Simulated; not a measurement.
# MgSc2S4 (Fd-3m): H_i (bond centre, by S), q = −1, part 2 of 2

One charge state (−1) of a hydrogen interstitial in MgSc2S4 (Fd-3m), run in a cell of 56 host atoms with 1 H put in.

Plane-wave PAW DFT, PBEsol; relaxation and single points of a defect supercell at fixed charge in a uniform background.

So far: The starting structure; Relaxing the atoms, PBEsol.

### Step 2. Relaxing the atoms, PBEsol (continued)

Level of this step: plane-wave PAW DFT, PBEsol; relaxation of all atoms of a defect supercell at fixed charge in a uniform background.

The steps of the relaxation:

```csv
step,energy less that of the first step (eV),largest force component (eV/Å)
1,0.0000,5.3976
2,-1.8234,3.3301
3,-2.7141,2.1537
4,-3.2234,0.9042
5,-3.3733,0.6017
6,-3.4724,0.4478
7,-3.5635,0.3040
8,-3.6432,0.2237
9,-3.7185,0.1815
10,-3.7983,0.1565
11,-3.8550,0.1075
12,-3.8744,0.0881
13,-3.8804,0.2225
14,-3.8883,0.0398
15,-3.8841,0.0988
16,-3.8898,0.0085
```

Relaxation step 15 was tried and not accepted.

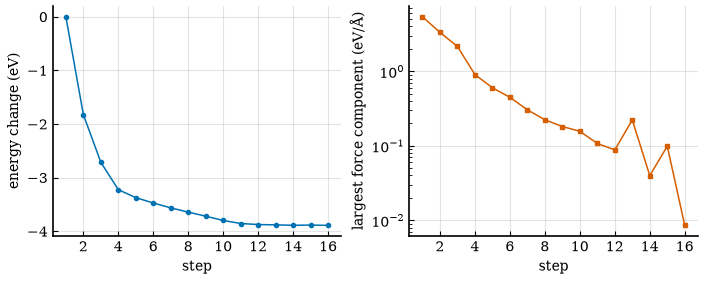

Energy and largest force along the relaxation.

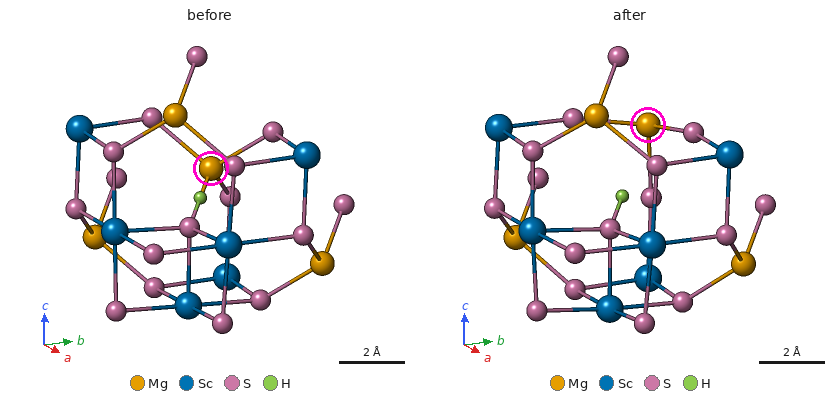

Before and after: the atoms that start within 5 Å of the centre. Mg6, which moves most, is ringed if it is among them.

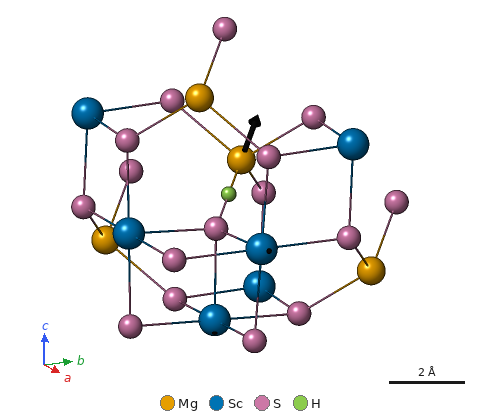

Displacements in the relaxation from the typed sites near the centre, scaled, the mean shift taken out; the longest in the cell stands for 1.74 Å.

The atoms that moved most (Å, from the sites as typed, ahead of the random displacement, the mean shift of all atoms taken out):

```csv
atom,dx,dy,dz,length
Mg6,-1.011,1.002,1.004,1.742
Mg1,-0.121,0.125,0.126,0.215
S32,0.199,-0.020,-0.021,0.201
S49,0.013,-0.176,-0.019,0.178
S46,0.010,-0.019,-0.168,0.170
Sc12,0.108,0.012,0.009,0.109
Sc18,-0.008,0.007,-0.106,0.107
S35,-0.057,0.065,0.062,0.107
```

The largest force component ends at 0.0085 eV/Å, within the tolerance of 0.02 eV/Å. The energy fell by 3.89 eV, counted from the randomly displaced start.

Neighbours of H57 at the end:

```csv
atom,distance (Å)
S26,1.369
Mg6,2.902
S54,2.922
S38,2.954
S42,2.967
Sc18,3.506
Sc13,3.526
Sc12,3.538
```

### Step 3. Levels and charges at this geometry

Defect states can disperse in a cell of this size, so the energy is taken again at a 2×2×2 shifted mesh, on the relaxed structure. This run also reports how far each state near the gap is spread, and the spin density at the nuclei.

The sampling is now a 2×2×2 shifted mesh.

qm1_M2.point/input.yaml reads:

```yaml
crystal:
  checkpoint: "../qm1_M2.relax.run"
  host: checkpoint
total_charge: -1
basis:
  ecutwfc: 420
  xc_grid: 2
hamiltonian:
  xc: pbesol
kpoints:
  mp_grid: { grid: [2, 2, 2], shift: [0.5, 0.5, 0.5] }
magnetization:
  spin_polarized: true
  initial_magnetization: 2
  spin_locking: { lock_magnetization: hard }
scf:
  occupations: { method: fermi_dirac, width: 0.01 }
  max_iter: 60
output:
  forces: true
  eigenvalues: true
  charged_corrections:
    epsilon: 6.61
    static_epsilon: 15.67
    defect_position: [0.316325, 0.683675, 0.683675]
  eigenstates: { localisation: true }
  populations: true
  efg: {}
checkpoint:
  read: "../qm1_M2.relax.run"
  write: "../qm1_M2.point.run"
  compress: false
  write_wavefunctions: false
  write_every: 100000
```

Command:

```sh
dft run input.yaml --threads 4 --pin off --max-ram 7536MiB --backend cpu --events-out ev --progress --plain --runs-dir out
```

Numbers of over 12 decimals in the logs are rounded to 6 here.

Log:

```text
[...]
crystal.checkpoint: the structure is that of <dir>, a `relax` run, at its step 16: its result, under pbesol at a charge of -1 e; 57 atoms read, 0 with a starting moment; crystal.structure_sha256 for this input is
[...]
Crystal: 57 atoms, lattice volume = 1184.527 Å³
Basis set: ecut = 420 eV, 23031 PW (Γ), exchange–correlation on 144×144×144 points (8 copies of the dense FFT grid, shifted against one another)
Bands: 283, of which v1, the nominal top of the filled ones, is band 225 counted from 1 (224 counted from 0)
Symmetry: 1 space group operations
[...]
k-points: 4 of 8 (time reversal used)
[...]
Stability of the state it starts from, as read at its close in the collinear treatment: not read negative (Ritz values of 1 − χ₀K, real part plus size of imaginary part, from 0.58 to 0.71, by its mixing steps under no symmetry); [...]
Starting moments: Σ|m| = 2 μB on 57 of 57 sites; this step starts from the density that it was given
[...]
iter 1 solved again at ethr=1.54e-6 eV; its pass at ethr=3.10e-3 eV (dr2=6.94e-3 eV) is discarded
SCF iter   1: F=—  HF=-77503.431768 eV  |F-HF|=—  |Δ(HF+E_count)|=         —  Δρ=5.86e-4 (↑5.86e-4 ↓3.18e-4)  dr2=6.38e-3  dr2_m=1.18e-3  M=2.000 μB ∫|m|=2.120 μB  β_m=0.30  ethr=1.54e-6  ⟨swp⟩=5.0  Hψ=14521  notcnv=0
[...]
spin=Collinear: Kerker preconditioning applied to the charge; magnetization (m = ρ↑ − ρ↓) channel mixes plain (no charge-response kernel on spin).
SCF iter   2: F=—  HF=-77503.432434 eV  |F-HF|=—  |Δ(HF+E_count)|=   6.66e-4  Δρ=4.34e-4 (↑4.34e-4 ↓2.39e-4)  dr2=3.41e-3  dr2_m=6.63e-4  M=2.000 μB ∫|m|=2.119 μB  β_m=0.65  ethr=1.42e-6  ⟨swp⟩=1.4  Hψ=2267  notcnv=0
[...]
SCF iter  10: F=-77503.434554 eV  HF=-77503.434554 eV  |F-HF|=8.89e-9  |Δ(HF+E_count)|=   1.10e-8  Δρ=4.77e-7 (↑4.77e-7 ↓3.76e-7)  dr2=2.10e-8  dr2_m=3.37e-10  M=2.000 μB ∫|m|=2.115 μB  ethr=2.22e-11  ⟨swp⟩=6.4  Hψ=6335  notcnv=0
SCF 1 converged in 10 iterations: F = -77503.434554 eV  dr2 = 2.10e-8
[...]
SCF converged after 10 iterations
[...]
Magnetization: 2.0000 μB (226.0000 up, 224.0000 down)
Absolute magnetization: 2.1174 μB (∫|ρ↑−ρ↓|, with the PAW one-centre terms)
[...]
Per-site moments (μB) at R_I (Å): [(0.00458739, 0.961369), (0.00749631, 1.002965), (0.00746856, 1.003419), [... 54 left out ...]
Free energy (F): -77503.434554 eV
[...]
Internal energy: -77503.425625 eV  (E = F + TS)
E sigma→0 (E₀):  -77503.430090 eV
Entropy (-TS):   -0.008929 eV (-0.157 meV/atom)
Fermi energy:    7.855290 (↑ 7.911554, ↓ 6.806776) eV
[...]
--- Forces (eV/Å), atoms counted from 1 ---
  atom   1  Mg     0.00501178    -0.00182876    -0.00108036
  atom   2  Mg     0.00356390    -0.00057911    -0.00162067
  [... 3 atoms left out ...]
  atom   6  Mg    -0.00403532    -0.00112115     0.00052645
  [... 5 atoms left out ...]
  atom  12  Sc    -0.00522295    -0.00280462     0.00151605
  atom  13  Sc    -0.01260360     0.01004683    -0.00786555
  [... 4 atoms left out ...]
  atom  18  Sc    -0.00314840    -0.00537371     0.00030482
  [... 7 atoms left out ...]
  atom  26  S     -0.00065274     0.00511078     0.01740661
  [... 11 atoms left out ...]
  atom  38  S     -0.01737710     0.00736687    -0.02245855
  [... 3 atoms left out ...]
  atom  42  S      0.03763871    -0.01435724    -0.02181784
  [... 5 atoms left out ...]
  atom  48  S      0.01212703     0.01098636    -0.00205081
  [... 5 atoms left out ...]
  atom  54  S     -0.00624747    -0.01411826    -0.00247298
  [... 2 atoms left out ...]
  atom  57  H      0.01145274    -0.00824787    -0.00459691
  max |Σ_I F_I| component: 2.21e-5 eV/Å
--- PAW observables at the nuclei: V_zz in 10²¹ V/m², potentials from the cell's mean, atoms counted from 1 ---
  [... 10 lines on atoms farther from the defect left out ...]
  atom   6  Mg V_zz =    +0.833062   η = 0.0261   by run symmetry: allowed
            electrostatic potential = -1099.979781 V   contact ρ = 7762.454619 e/Å³   contact ρ_s (e/Å³): all electrons +0.176339, valence +0.174483
  [... 10 lines on atoms farther from the defect left out ...]
  atom  12  Sc V_zz =    +0.739968   η = 0.2437   by run symmetry: allowed
[...]
atom  13  Sc V_zz =    +0.606973   η = 0.3183   by run symmetry: allowed
[...]
atom  18  Sc V_zz =    +0.527598   η = 0.3542   by run symmetry: allowed
[...]
atom  26  S  V_zz =   +14.810095   η = 0.0076   by run symmetry: allowed
[...]
atom  38  S  V_zz =    +2.397362   η = 0.1590   by run symmetry: allowed
[...]
atom  42  S  V_zz =    +2.593016   η = 0.1398   by run symmetry: allowed
[...]
atom  48  S  V_zz =    +1.954696   η = 0.0978   by run symmetry: allowed
[...]
atom  54  S  V_zz =    +2.379506   η = 0.1804   by run symmetry: allowed
[...]
atom  57  H  V_zz =    +1.950052   η = 0.0023   by run symmetry: allowed
[...]
--- Charged-cell corrections in eV (Makov–Payne, q = -1.000 e, ε = 6.610 of the electrons, 15.670 with the ions) ---
[...]
E_corr1          = +0.292086  (monopole, q²α_M/2εL)
  F Makov-Payne    = n/a  (the rows are of the electrons' constant alone; dft place-levels tells what screens the charge)
[...]
--- Band table (eV; the first three rows and the last of 8) ---
[...]
[... further k-points left out ...]
--- Löwdin populations: 57 sites ---
  site symbol       q [e]    m [muB]
     0     Mg      8.5731     0.0095
     1     Mg      8.5726     0.0168
  [... 3 atoms left out ...]
     5     Mg      8.5573     0.0120
  [... 5 atoms left out ...]
    11     Sc     10.2220     0.1084
    12     Sc     10.2218     0.1062
  [... 4 atoms left out ...]
    17     Sc     10.2215     0.1050
  [... 7 atoms left out ...]
    25      S      6.3188     0.0039
  [... 11 atoms left out ...]
    37      S      6.6827    -0.0018
  [... 3 atoms left out ...]
    41      S      6.6829    -0.0021
  [... 5 atoms left out ...]
    47      S      6.7088    -0.0021
  [... 5 atoms left out ...]
    53      S      6.6835    -0.0019
  [... 2 atoms left out ...]
    56      H      0.8652     0.0187
  spilling = 0.005398 (of n_electrons = 450.000000)
```

Run time: 3.7 min. Hardware: 4 threads of Arm Neoverse V1, shared host; peak memory 6.2 GiB.

The column dr2 measures how far the density is from self-consistency, as an energy; F and HF (Harris–Foulkes) agree once it is small.

Under PBEsol at a 2×2×2 shifted mesh the largest force component on this structure is 0.04 eV/Å.

From eigenstates.tsv, first k-point; energies on the run's zero. The participation number counts the atoms that a state is spread over, of 57; bands count from 0.

```csv
spin,band,energy (eV),occupation,participation,largest share on,share
down,218,5.260,1.00,24.4,S25,0.11
down,219,5.451,1.00,31.3,S31,0.07
down,220,5.486,1.00,30.7,S41,0.06
down,221,5.537,1.00,31.0,S42,0.07
down,222,5.771,1.00,35.4,S31,0.05
down,223,5.793,1.00,37.0,S31,0.04
down,224,7.830,0.00,39.0,Sc12,0.05
down,225,7.979,0.00,29.1,Sc24,0.07
down,226,7.989,0.00,29.7,Sc22,0.06
down,227,8.138,0.00,31.5,Sc18,0.06
down,228,8.161,0.00,28.1,Sc23,0.07
up,220,5.475,1.00,30.8,S41,0.06
up,221,5.527,1.00,31.1,S42,0.07
up,222,5.763,1.00,35.4,S31,0.05
up,223,5.784,1.00,37.1,S31,0.04
up,224,7.740,1.00,38.3,Sc12,0.05
up,225,7.884,0.94,26.6,Sc24,0.09
up,226,7.930,0.14,29.5,Sc22,0.06
up,227,8.060,0.00,31.2,Sc18,0.06
up,228,8.079,0.00,27.0,Sc23,0.08
up,229,8.104,0.00,30.9,Sc23,0.06
up,230,8.396,0.00,28.0,Sc12,0.07
```

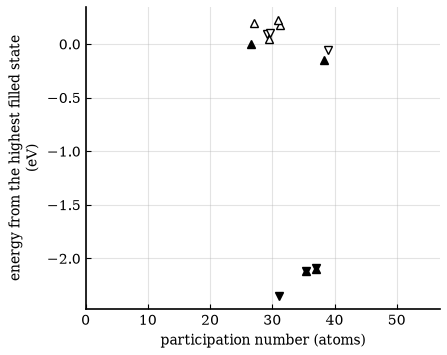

States next to the filling edge at the first k-point: energy against spread. Filled marks are occupied, open marks empty; triangles up and down are the spins.

Valence electrons by atom (Löwdin), nearest atoms first, with the excess over far atoms of the same element, which can also hold differences between inequivalent host sites (the log counts sites from 0):

```csv
atom,distance from the centre (Å),electrons,excess
H57,0.07,0.865,-
S26,1.31,6.319,-0.410
Mg6,2.96,8.557,-0.016
S38,2.98,6.683,-0.046
S54,2.99,6.684,-0.045
S42,2.99,6.683,-0.046
Sc13,3.47,10.222,-0.003
Sc12,3.48,10.222,-0.002
```

The largest moments in the atoms' spheres: Sc24 0.09, Sc21 0.08, Sc22 0.08, Sc16 0.07, Sc20 0.07, Sc17 0.07 μB.

Contact couplings A = (2/3) μ0 ge μB gN μN ρs / (2S h), for each element's most abundant magnetic isotope:

```csv
atom,isotope,distance from the centre (Å),contact spin density (e/Å³),A (MHz)
H57,1H,0.07,0.0339,11.2
Mg2,25Mg,4.31,0.342,-6.9
Mg3,25Mg,4.30,0.339,-6.9
Mg4,25Mg,4.30,0.336,-6.8
Mg7,25Mg,6.52,0.323,-6.6
Mg5,25Mg,6.53,0.322,-6.5
Mg8,25Mg,6.52,0.322,-6.5
Mg1,25Mg,6.02,0.219,-4.4
Mg6,25Mg,2.96,0.176,-3.6
Sc24,45Sc,4.37,-0.0308,-2.5
```

From the caveats of place-levels on the PBEsol run of this state at a 2×2×2 shifted mesh, each cut to its opening words:

- charge −1 (2 μB): it parts from the run at its places by a charge that spreads by about 4.4 Å along one vector (1.8 Å or more is wide), by its potential at epsilon 6.61, taken [...]
- charge −1 (2 μB): its alignment with the host at atomic sites is doubtful: the mean over the far sites moves by -0.0994 eV from their farther parts to their nearer, more than [...]
- charge −1 (2 μB): its moments are held at its close (magnetization.spin_locking), by a field of 0.056 eV a Bohr magneton, and its energy and levels are of the state that this [...]

### Step 4. Results

```json
{"charge": "−1", "total moment": "2.00 μB, locked in the input", "energy over the lowest state of this charge, uncorrected": "0.10 eV", "energy gained in the first finished relaxation of this state as set up": "3.89 eV, from the start as set up", "largest displacement from the places given at the start": "1.74 Å", "neighbours of H57": "S 1.37, Mg 2.90, S 2.92, S 2.95, S 2.97, Sc 3.51, Sc 3.53, Sc 3.54 Å", "states at the filling edge": "filled in part"}
```

At charge −1 the cell relaxes by 3.89 eV from its start (a figure that depends in part on that start) in its first finished relaxation; after the last one (PBEsol) atoms stand up to 1.74 Å from the places given at the start. place-levels (PBEsol) holds charge −1 at 0 μB (lowest) and 2 μB (0.10 eV over the lowest), and puts (0/−1) at 1.46 eV (with band filling) (no change of the lowest state) above the valence top, with a gap of 1.46 eV. Another run of this charge, with another spin or start, lies 0.10 eV lower under PBEsol at a 2×2×2 shifted mesh, a margin that sampling or further relaxation can turn. The energy fell by 3.890 eV from the randomly displaced start; against the sites as typed, Mg6 ends farthest off, by 1.74 Å, once the mean shift is taken out. Under PBEsol at a 2×2×2 shifted mesh, some levels at the filling edge are filled in part, under a smearing of 0.01 eV. Under PBEsol the spin or a carrier reads as spread out; as far as it is, those hyperfine couplings shrink as the cell grows and aren't those of a centre alone. Keep in mind: PBEsol makes the gap too small and tends to spread out bound carriers.

[Logs are printed without paths, hosts, clocks, repeated set-up lines and the standing remarks that a program may print on its own settings, such as how far it seeks lower states.]

[Hosts, paths, dates, database ids (printed as entryN), source tags and the programs' standing remarks are cut or masked in the printed files.]

[A defect's name tells the site on which it was built; relaxed atoms can leave that site.]

[For some hosts the program warned that the k-mesh of the response run may be too coarse for force constants and the static dielectric constant; such warnings are not shown here.]
